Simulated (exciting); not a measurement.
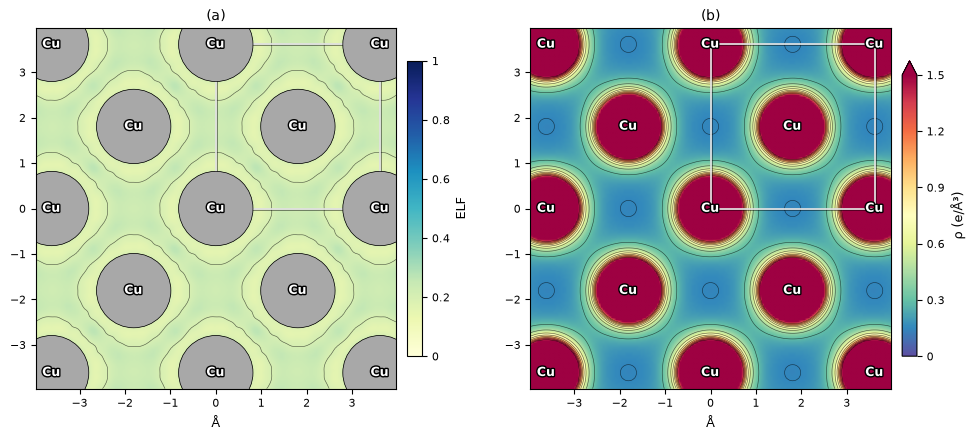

*Cu. (a) ELF; (b) electron density on the (100) plane of the conventional cell. Grey discs cover the atomic cores in the ELF map.*

Space group Fm-3m.

Level of theory: exciting sodium, Kohn-Sham DFT of a periodic cell, PBE, all-electron LAPW+lo, shipped species files.

```
Cu
1.0
     3.61500    0.00000    0.00000
     0.00000    3.61500    0.00000
     0.00000    0.00000    3.61500
Cu
4
Direct
  0.00000 0.00000 0.00000
  0.50000 0.50000 0.00000
  0.50000 0.00000 0.50000
  0.00000 0.50000 0.50000
```

What does the map show?

Answer.
- The section cuts through Cu sites.
- Cu–Cu (2.56 Å): the density is about 0.27 e/Å³ at the midpoint; the ELF is about 0.25 at the midpoint (no localised pair shows between them).
- Between the atoms the lowest density in this plane is 0.15 e/Å³.

The PBE single point behind this took 33 s on one thread of Arm Neoverse V2. Launch command: `OMP_NUM_THREADS=1 exciting_smp`. The host was shared with other jobs.
